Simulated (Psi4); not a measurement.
# O3 (ozone): a chain of runs

Aim: a structure relaxation (SVWN-RPA/3-21G), then the harmonic vibrations, then the energy (SCS-MP2/aug-cc-pVDZ) of O3 (ozone). 

Program for the calculation: Psi4 1.11.

**Experimental background.**

NIST CCCBDB quotes, for the gas: dipole moment 0.53 D.

How close the calculation comes is told below.

### 1 Starting point

O3: 3 atoms, total charge 0, spin state singlet. SMILES: `O=[O+][O-]`. All atoms were displaced at random from a relaxed shape. The run starts from this shape.

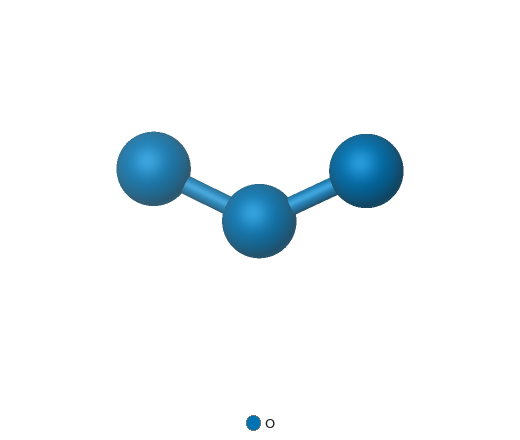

The structure, seen from a chosen angle (oxygen blue).

### 2 A structure relaxation at SVWN-RPA/3-21G (density fitting) (run 1)

Contents of input.in:

```
memory 1600 MB

molecule {
  0 1
  O
  O 1 1.258637
  O 2 1.246076 1 128.91993
}

set globals {
  reference rks
  geom_maxiter 60
}

result, w = opt("svwn/3-21G", return_wfn=True)
print_variables()
```

Run with:

```sh
$ psi4 input.in input.out -n 1
```

input.out:

```text
[...]
  Running in cs symmetry.
[...]
  Nuclear repulsion =   69.072895210968284
[...]
  Multiplicity = 1
[...]
  Nalpha       = 12
  Nbeta        = 12
[...]
    Number of basis functions: 27
[...]
   @DF-RKS iter   1:  -222.89167476368229    9.36142e-02   3.00454e-02 DIIS/ADIIS
[...]
   @DF-RKS iter   8:  -223.08214520372687   -1.42109e-13   1.42777e-09 DIIS
[...]
  @DF-RKS Final Energy:  -223.08214520372687
   => Energetics <=
    Nuclear Repulsion Energy =             64.1663857940687734
    One-Electron Energy =                -435.1257975210964446
    Two-Electron Energy =                 172.1093835302570199
    DFT Exchange-Correlation Energy =     -24.2321170069562370
    Empirical Dispersion Energy =           0.0000000000000000
    VV10 Nonlocal Energy =                  0.0000000000000000
    Total Energy =                       -223.0821452037268671
[...]
 Multipole Moments:
 ------------------------------------------------------------------------------------
     Multipole            Electronic (a.u.)      Nuclear  (a.u.)        Total (a.u.)
 ------------------------------------------------------------------------------------
 L = 1.  Multiply by 2.5417464519 to convert [e a0] to [Debye]
 Dipole X            :         -0.1246336            0.0000000           -0.1246336
 Dipole Y            :         -0.0769136            0.0000000           -0.0769136
 Dipole Z            :          0.0000000            0.0000000            0.0000000
 Magnitude           :                                                    0.1464556
[...]
  -Total Gradient:
     Atom            X                  Y                   Z
    ------   -----------------  -----------------  -----------------
       1       -0.000004962539     0.000044764958     0.000000000000
       2        0.000045536827    -0.000089134705     0.000000000000
       3       -0.000066794018     0.000028208330     0.000000000000
[...]
    Final optimized geometry and variables:
    Molecular point group: cs
    Full point group: Cs
    Geometry (in Angstrom), charge = 0, multiplicity = 1:
    O
    O             1    1.365589
    O             2    1.365351      1  116.790428
  Variable Map:
  ----------------------------------------------------------------------------
  "CURRENT ENERGY"              =>    -223.082145203727
  "CURRENT REFERENCE ENERGY"    =>    -223.082145203727
  "DD SOLVATION ENERGY"         =>       0.000000000000
  "DFT FUNCTIONAL TOTAL ENERGY" =>    -223.082145203727
  "DFT TOTAL ENERGY"            =>    -223.082145203727
[...]
```

Standard output:

```text
Optimizer: Optimization complete!
```

Run time: 4.5 s. Hardware: 1 thread of Intel Xeon 6975P-C (Granite Rapids), shared host; peak memory 0.24 GiB.

Steps, from the record of the run:

| step | energy from the first frame kept (eV) | largest force (eV/Å) |
| --- | --- | --- |
| 0 | 0.0000 | 8.2209 |
| 1 | -0.7535 | 2.1499 |
| 2 | -0.8354 | 0.4553 |
| 3 | -0.8386 | 0.1155 |
| 4 | -0.8388 | 0.0596 |
| 5 | -0.8388 | 0.0316 |
| 6 | -0.8388 | 0.0051 |

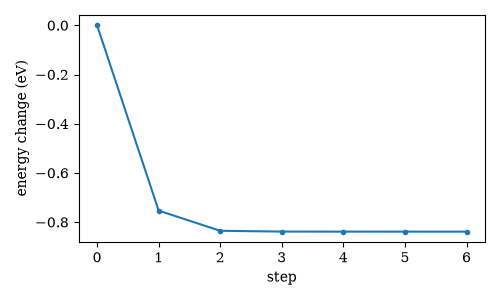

Energy along the run.

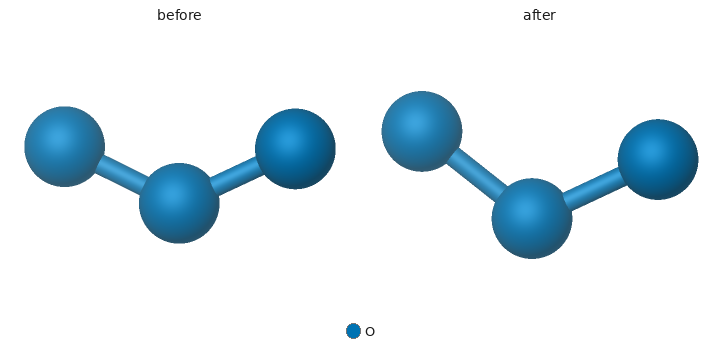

Before and after, at one scale.

After the run. Bond lengths: O1–O2 1.366 Å, O2–O3 1.365 Å. Angles: O1–O2–O3 116.8°.

### 3 The harmonic vibrations at SVWN-RPA/3-21G (density fitting) (run 2)

Contents of o3.xyz:

```xyz
3
O3
O      0.927927    -0.687162     0.366669
O     -0.273623    -0.314932    -0.164889
O     -0.558810     1.020303    -0.166219
```

Contents of job.py:

```python
import psi4

psi4.set_memory(1600000000)
psi4.set_num_threads(1)
psi4.core.set_output_file('output.dat', False)

with open('o3.xyz') as f:
    atoms = ''.join(f.readlines()[2:])
geom = psi4.geometry('0 1\n' + atoms + 'symmetry c1')

psi4.set_options({
    't': 600.0,
    'rotational_symmetry_number': 2,
})

result = psi4.frequency('svwn/3-21G')
print('E =', round(result, 9))
for k in ('ZPVE', 'ENTHALPY', 'GIBBS FREE ENERGY'):
    print(f'{k}: {psi4.variable(k):.8f} Eh')
for k, v in sorted(psi4.core.scalar_variables().items()):
    print(f'{k:45s} {v:18.10f}')
```

Run with:

```sh
$ python job.py
```

output.dat:

```text
[...]
  Running in c1 symmetry.
[...]
  Nuclear repulsion =   64.166379364153386
[...]
  Multiplicity = 1
[...]
  Nalpha       = 12
  Nbeta        = 12
[...]
    Number of basis functions: 27
[...]
   @DF-RKS iter   1:  -222.87775466916054   -2.81357e-01   2.72872e-02 ADIIS/DIIS
[...]
  -Total Gradient:
     Atom            X                  Y                   Z
    ------   -----------------  -----------------  -----------------
       1        0.000041615900    -0.000017106834     0.000000000000
       2       -0.000072991272     0.000067887073     0.000000000000
       3        0.000008654879    -0.000071575740     0.000000000000
[...]
   @DF-RKS iter  12:  -223.08214520412793   -7.67386e-13   1.76102e-09 DIIS
[...]
  @DF-RKS Final Energy:  -223.08214520412793
   => Energetics <=
    Nuclear Repulsion Energy =             64.1663793641533857
    One-Electron Energy =                -435.1257849641191342
    Two-Electron Energy =                 172.1093772697110751
    DFT Exchange-Correlation Energy =     -24.2321168738732453
    Empirical Dispersion Energy =           0.0000000000000000
    VV10 Nonlocal Energy =                  0.0000000000000000
    Total Energy =                       -223.0821452041279258
[...]
 Multipole Moments:
 ------------------------------------------------------------------------------------
     Multipole            Electronic (a.u.)      Nuclear  (a.u.)        Total (a.u.)
 ------------------------------------------------------------------------------------
 L = 1.  Multiply by 2.5417464519 to convert [e a0] to [Debye]
 Dipole X            :         -0.1080874            0.0000000           -0.1080874
 Dipole Y            :         -0.0988245            0.0000000           -0.0988245
 Dipole Z            :          0.0000000            0.0000000            0.0000000
 Magnitude           :                                                    0.1464553
[...]
  ==> Harmonic Vibrational Analysis <==
[...]
  Freq [cm^-1]                 567.2592           1027.7831           1085.4324
[...]
  IR activ [km/mol]             6.2328             56.7919              1.0488
[...]
  Total E_0, Enthalpy at 0 [K]                                                         -223.07603863 [Eh]
[...]
  Total H, Enthalpy at  600.00 [K]                                                     -223.06671533 [Eh]
[...]
  Total G, Gibbs energy at  600.00 [K]                                                 -223.12917140 [Eh]
[...]
```

Standard output:

```text
Warning: used thermodynamics relations inappropriate for low-frequency modes: ['567.2592']
E = -223.082145204
ZPVE: 0.00610657 Eh
ENTHALPY: -223.06671533 Eh
GIBBS FREE ENERGY: -223.12917140 Eh
CURRENT ENERGY                                   -223.0821452041
CURRENT REFERENCE ENERGY                         -223.0821452041
DD SOLVATION ENERGY                                 0.0000000000
DFT FUNCTIONAL TOTAL ENERGY                      -223.0821452041
DFT TOTAL ENERGY                                 -223.0821452041
DFT VV10 ENERGY                                     0.0000000000
DFT XC ENERGY                                     -24.2321168739
ENTHALPY                                         -223.0667153252
ENTHALPY CORRECTION                                 0.0154298789
GIBBS FREE ENERGY                                -223.1291713979
GIBBS FREE ENERGY CORRECTION                       -0.0470261938
GRID ELECTRONS ALPHA                               12.0000055634
GRID ELECTRONS BETA                                12.0000055634
GRID ELECTRONS TOTAL                               24.0000111268
NUCLEAR REPULSION ENERGY                           64.1663793642
ONE-ELECTRON ENERGY                              -435.1257849641
PCM POLARIZATION ENERGY                             0.0000000000
PE ENERGY                                           0.0000000000
SCF ITERATION ENERGY                             -223.0821452041
SCF ITERATIONS                                     12.0000000000
SCF TOTAL ENERGY                                 -223.0821452041
THERMAL ENERGY                                   -223.0686154115
THERMAL ENERGY CORRECTION                           0.0135297926
TWO-ELECTRON ENERGY                               172.1093772697
XC GRID RADIAL POINTS                              75.0000000000
XC GRID SPHERICAL POINTS                          302.0000000000
XC GRID TOTAL POINTS                            60882.0000000000
ZERO K ENTHALPY                                  -223.0760386336
ZPVE                                                0.0061065706
```

Run time: 3.6 s. Hardware: 1 thread of Intel Xeon 6975P-C (Granite Rapids), shared host; peak memory 0.23 GiB.

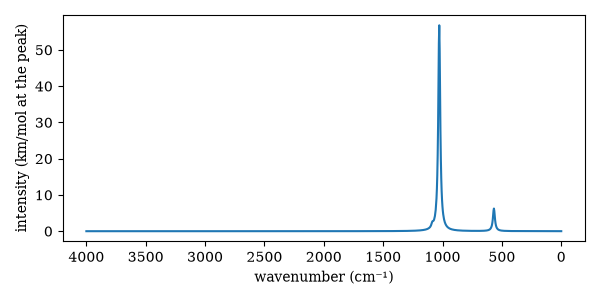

Harmonic infrared spectrum, unscaled, lines broadened by 10 cm⁻¹.

### 4 A single-point energy at SCS-MP2/aug-cc-pVDZ (density fitting) (run 3)

Contents of o3.in:

```
memory 1600 MB

molecule molecule1 {
  O      0.927927    -0.687162     0.366669
  O     -0.273623    -0.314932    -0.164889
  O     -0.558810     1.020303    -0.166219
  units angstrom
}

set {
  reference   rhf
  freeze_core true
}

energy('scs-mp2/aug-cc-pVDZ')
```

Run with:

```sh
$ psi4 -i o3.in -o o3.out -n 1
```

o3.out:

```text
[...]
  Running in cs symmetry.
[...]
  Nuclear repulsion =   64.166379364153386
[...]
  Multiplicity = 1
[...]
  Nalpha       = 12
  Nbeta        = 12
[...]
    Number of basis functions: 69
[...]
   @RHF iter   1:  -224.05475017276206   -9.67455e-01   1.28136e-02 ADIIS/DIIS
[...]
   @RHF iter  17:  -224.24329699499833   -2.52953e-12   2.44291e-09 DIIS
[...]
    Orbital Energies [Eh]
    ---------------------
    Doubly Occupied:
       1Ap   -20.917916     2Ap   -20.739478     3Ap   -20.739255
       4Ap    -1.672292     5Ap    -1.394913     6Ap    -1.130032
       7Ap    -0.796611     8Ap    -0.776945     1App   -0.729912
       9Ap    -0.572385    10Ap    -0.565286     2App   -0.488176
[...]
  @RHF Final Energy:  -224.24329699499833
   => Energetics <=
    Nuclear Repulsion Energy =             64.1663793641533857
    One-Electron Energy =                -435.7729501563179610
    Two-Electron Energy =                 147.3632737971662436
    Total Energy =                       -224.2432969949983317
[...]
 Multipole Moments:
 ------------------------------------------------------------------------------------
     Multipole            Electronic (a.u.)      Nuclear  (a.u.)        Total (a.u.)
 ------------------------------------------------------------------------------------
 L = 1.  Multiply by 2.5417464519 to convert [e a0] to [Debye]
 Dipole X            :         -0.1900829            0.0000000           -0.1900829
 Dipole Y            :         -0.1728885            0.0000000           -0.1728885
 Dipole Z            :          0.0000000            0.0000000            0.0000000
 Magnitude           :                                                    0.2569474
[...]
	SCS-MP2 Total Energy (a.u.)        :  -224.92023770782785
	SOS-MP2 Total Energy (a.u.)        :  -224.90626150814094
	SCSN-MP2 Total Energy (a.u.)       :  -224.58635691622146
[...]
	SOS-PI-MP2 Total Energy (a.u.)     :  -224.95725877838268
[...]
	MP2 Total Energy (a.u.)            :  -224.94819010720158
[...]
```

Wall time 2 s (1 thread of Intel Xeon 6975P-C (Granite Rapids), shared host); peak memory 0.24 GiB.

### 5 What came out

| quantity | value |
| --- | --- |
| run 1, SVWN-RPA/3-21G: total energy at the end | -223.08215 Eh |
| run 1, SVWN-RPA/3-21G: dipole moment | 0.37 D |
| run 1, SVWN-RPA/3-21G: HOMO energy | -7.60 eV |
| run 1, SVWN-RPA/3-21G: LUMO energy | -6.55 eV |
| run 1, SVWN-RPA/3-21G: HOMO–LUMO gap | 1.06 eV |
| run 2, SVWN-RPA/3-21G: lowest harmonic wavenumber | 567 cm⁻¹ |
| run 2, SVWN-RPA/3-21G: highest harmonic wavenumber | 1085 cm⁻¹ |
| run 2, SVWN-RPA/3-21G: zero-point energy | 16.0 kJ/mol |
| run 2, SVWN-RPA/3-21G: ideal-gas entropy at 600 K (symmetry number 2 as used) | 65.3 cal/(mol K) |
| run 3, SCS-MP2/aug-cc-pVDZ: total energy | -224.92024 Eh |
| run 3, SCS-MP2/aug-cc-pVDZ: HOMO energy (Hartree–Fock orbitals) | -13.28 eV |
| run 3, SCS-MP2/aug-cc-pVDZ: LUMO energy (Hartree–Fock orbitals) | -2.38 eV |
| run 3, SCS-MP2/aug-cc-pVDZ: HOMO–LUMO gap (Hartree–Fock orbitals) | 10.91 eV |
| run 3, SCS-MP2/aug-cc-pVDZ: correlation energy (3 core orbitals frozen) | -676.9 mEh |

The optimisation (run 1, SVWN-RPA/3-21G) took 7 steps and changed the energy by -0.839 eV. All 3 modes (run 2, SVWN-RPA/3-21G) are real, so the shape is a minimum at this level. At SVWN-RPA/3-21G: Experiment gives 0.53 D for the dipole moment (NIST CCCBDB), so the computed value is 0.16 D (30 %) too low.
